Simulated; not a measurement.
**Run report: Pt, single-point calculation**

Pt (2 atoms in the cell), computed with DFT PBE, scalar-relativistic, plane waves, PAW, no spin polarisation.

The structure derives from a Materials Project entry. It belongs to a series of runs on one base structure; here: band edges of the strained film's bulk.

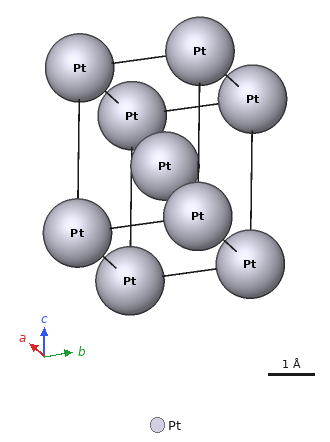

Fig. 1: The input geometry (spheres-only view of the reduced cell, seen at an oblique angle).

Results in brief:

```tsv
quantity	value
outcome	converged
space group (tolerance 0.01 Å)	Immm (71)
electrons treated	36
free energy	−25046.0147 eV
Fermi energy	21.667 eV
gap on the k-point mesh	none (metallic)
pressure	−4.43 GPa
largest force (length of the vector)	under 0.001 eV/Å
hardware	4 threads of Intel Xeon @ 2.70GHz, 189 GiB of memory available, shared host
wall time	7.3 s (CPU time 26 s)
peak memory	0.66 GiB
```

Remarks:

Spin–orbit coupling is left out, which matters for Pt.

Input:
```yaml
crystal:
  lattice:
    - [4.0529666347, -3.273e-07, 0.0019764438]
    - [-4.629e-07, 5.7317607497, 0.0018984628]
    - [-2.0258156532, 1.4333939123, 1.3743486316]
  atoms:
    - { symbol: Pt, position: [0.0, 0.5, 0.0] }
    - { symbol: Pt, position: [0.0, 0.0, 0.0] }
basis:
  ecutwfc: 420
kpoints:
  mp_grid: { grid: [9, 6, 25] }
hamiltonian:
  xc: pbe
scf:
  occupations: { method: gaussian, width: 0.1 }
output:
  forces: true
  stress: true
  eigenvalues: true
  write_density: true
  write_potential: true
  elf: true
  volumetric_format: npy
```

Launched with:
```bash
dft run input.yaml --threads 4 --pin off --max-ram 8192MiB --backend cpu --events-out ev --progress --plain --runs-dir out
```

Output:
```
Engine: dft, x86_64-unknown-linux-gnu
Pseudopotentials: kind: paw
Pseudopotential: Pt, paw, valence charge 18, recommended cutoff 420 eV (normal), Pt.paw
Functional definition: PBE
  parameter kappa = 0.804
  parameter beta = 0.06672455060314922
  exchange = pbe_x(kappa = kappa, mu = beta*pi^2/3)
  correlation = pbe_c(beta = beta)
Crystal: 2 atoms, lattice volume = 31.939 Å³
Basis set: ecut = 420 eV, 639 PW (Γ), exchange–correlation on 60×80×40 points (8 copies of the dense FFT grid, shifted against one another)
Bands: 22, of which v1, the nominal top of the filled ones, is band 18 counted from 1 (17 counted from 0)
Symmetry: 4 space group operations
Space group: P-1 (ITA 2), of the structure as read, at distance tolerance 3.2e-5 Å
k-points: 676 of 1350
Non-local potential: Pt, projectors of the file, l = 0: 3, l = 1: 2, l = 2: 2, l = 3: 1
PAW form: soft (Blöchl's): semilocal exchange-correlation on the pseudo side does not see the compensation charge
PAW one-centre angular grid: Pt, 590 points (default); XC on 64 Gauss nodes
Initial density: superposition of atomic densities (neutral atoms: chi_scale 0, normalization atom), corrected by the library's trained network
Initial wavefunctions: pseudopotential atomic-orbital guess
Functional: x = pbe(κ = 0.804, μ = 0.2195149727645171), c = pbe(β = 0.06672455060314922)
SCF iter   1: F=—  HF=-25046.012201 eV  |F-HF|=—  |Δ(HF+E_count)|=         —  Δρ=4.11e-3  dr2=9.54e-4  ethr=1.77e-3  ⟨swp⟩=4.9  Hψ=56639  notcnv=0
preconditioner: auto → Kerker (q_TF=auto, 2.783 Å⁻¹)  [metal: Δε(μ)=0.003 eV  Ē_g=8.823 eV  σ=0.100 eV  W_gap=0.02  n_scr=14 (ndim 8)  ℏωp=29.4 eV  f_vac=0.000  D(μ)=3.81/eV (n_scr^D=48)]
SCF iter   2: F=—  HF=-25046.014425 eV  |F-HF|=—  |Δ(HF+E_count)|=   2.22e-3  Δρ=2.20e-3  dr2=2.78e-4  ethr=2.65e-6  ⟨swp⟩=3.2  Hψ=34006  notcnv=0
SCF iter   3: F=—  HF=-25046.014721 eV  |F-HF|=—  |Δ(HF+E_count)|=   2.96e-4  Δρ=1.69e-4  dr2=3.48e-6  ethr=7.71e-7  ⟨swp⟩=2.1  Hψ=20060  notcnv=0
SCF iter   4: F=—  HF=-25046.014722 eV  |F-HF|=—  |Δ(HF+E_count)|=   1.00e-6  Δρ=4.74e-5  dr2=4.72e-7  ethr=9.67e-9  ⟨swp⟩=2.3  Hψ=22402  notcnv=0
iter 5 did not close the SCF: its close was put off for the readings that it lacked (scf_convergence_deferred on its scf_iter line)
SCF iter   5: F=-25046.014722 eV  HF=-25046.014722 eV  |F-HF|=1.49e-10  |Δ(HF+E_count)|=   6.73e-8  Δρ=1.17e-5  dr2=3.69e-8  ethr=1.31e-9  ⟨swp⟩=1.1  Hψ=15470  notcnv=0
SCF iter   6: F=-25046.014722 eV  HF=-25046.014722 eV  |F-HF|=3.13e-10  |Δ(HF+E_count)|=   1.78e-9  Δρ=2.43e-6  dr2=7.29e-10  ethr=1.02e-10  ⟨swp⟩=5.0  Hψ=76411  notcnv=0
SCF 1 converged in 6 iterations: F = -25046.014722 eV  dr2 = 7.29e-10
  greatest PAW one-centre occupation: 1.000 electrons in one spin orbital (limit 2), on the Pt atom at site 1 (counted from 0), in its partial waves of l = 0
SCF converged after 6 iterations
Free energy (F): -25046.014722 eV
Harris-Foulkes:  -25046.014722 eV  (|F-HF|=3.13e-10)
Internal energy: -25045.995516 eV  (E = F + TS)
E sigma→0 (E₀):  -25046.005119 eV
Entropy (-TS):   -0.019206 eV (-9.603 meV/atom)
Fermi energy:    21.666974 eV
--- Per-component energies (eV) ---
  E_band       = -309.221579
  E_kinetic    = 1272.754988
  E_local      = -3075.356629  (includes V_loc(G=0)·N_el)
  E_nonlocal   = 399.691103
  E_hartree    = 1137.278178
  E_xc         = -522.633016
  E_vxc        = -604.425790  (∫ρ·V_xc dr)
  E_paw        = -18907.712524  (= ΣΔE_a)
  E_vpaw       = -576.442189  (= ΣTr[D̂ρ^β])
  E_aug_tail   = 0.000426  (compensation charges beyond the density's cutoff)
  E_ewald      = -5350.018043
  E_smearing   = -0.019206  (= −TS)
  E_closure    = 0.000000  (closes the sum)
  Σ components = -25046.014722   (vs F -25046.014722, Δ=0.00e0)
--- Forces (eV/Å), atoms counted from 1 ---
  atom   1  Pt     0.00000000    -0.00000000     0.00000000
  atom   2  Pt     0.00000000     0.00000000     0.00000000
  max |Σ_I F_I| component: 1.26e-29 eV/Å
--- Stress (GPa, compression-positive) ---
       -6.473607       0.038143       0.030220
        0.038143      -6.756203       0.011082
        0.030220       0.011082      -0.053660
  P = ⅓ Tr σ = -4.4278 GPa (-44.278 kbar)
--- Band table (eV; the first three rows and the last of 676) ---
  k-point 0: bands = ["-76.6234", "-76.5884", "-31.0403", "-30.7926", "-30.7893", "-30.6689", "-30.6514", "-30.6291", "12.0684", "15.2009", "15.6176", "18.0104", "18.0644", "18.5308", "20.0779", "20.3241", "21.6250", "22.0152", "22.2449", "23.6970", "30.1697", "32.7094"]
  k-point 1: bands = ["-76.6221", "-76.5891", "-31.0255", "-30.7929", "-30.7909", "-30.6881", "-30.6555", "-30.6299", "12.2437", "15.2943", "15.7041", "18.1254", "18.1277", "18.4251", "20.0736", "20.2251", "21.5361", "21.5488", "21.9213", "23.7639", "30.5387", "32.8187"]
  k-point 2: bands = ["-76.6185", "-76.5913", "-30.9858", "-30.7953", "-30.7923", "-30.7411", "-30.6676", "-30.6327", "12.7497", "15.5631", "15.9532", "18.1485", "18.3058", "18.4361", "19.9648", "20.1007", "20.1461", "21.3003", "21.6613", "23.7092", "31.1593", "33.0922"]
  k-point 675: bands = ["-76.6017", "-76.5955", "-31.0624", "-30.9759", "-30.7313", "-30.7244", "-30.6899", "-30.6873", "14.9055", "15.1117", "17.9445", "17.9462", "18.4110", "18.5121", "20.0304", "20.1135", "21.3498", "21.7597", "22.0238", "22.5084", "28.0496", "28.1186"]
```

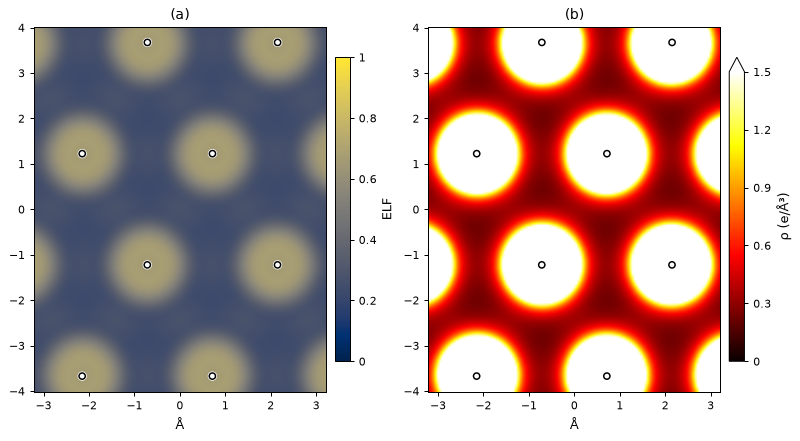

Fig. 2: (a) ELF; (b) valence electron density on the (100) plane of the calculation cell. Circles mark the nuclei in the plane (Pt). The section cuts through Pt sites. Pt–Pt (2.84 Å): ρ at the midpoint is about 0.34 e/Å³; the ELF is about 0.30 at the midpoint (no shared electron pair). Away from the nuclei the density in this plane falls to 0.23 e/Å³ at its lowest. The strong features right at Pt lie inside the PAW spheres (semicore, d or f shells) and say nothing about bonding. Core electrons are frozen (PAW), so the fields are smoothed inside the atomic spheres.
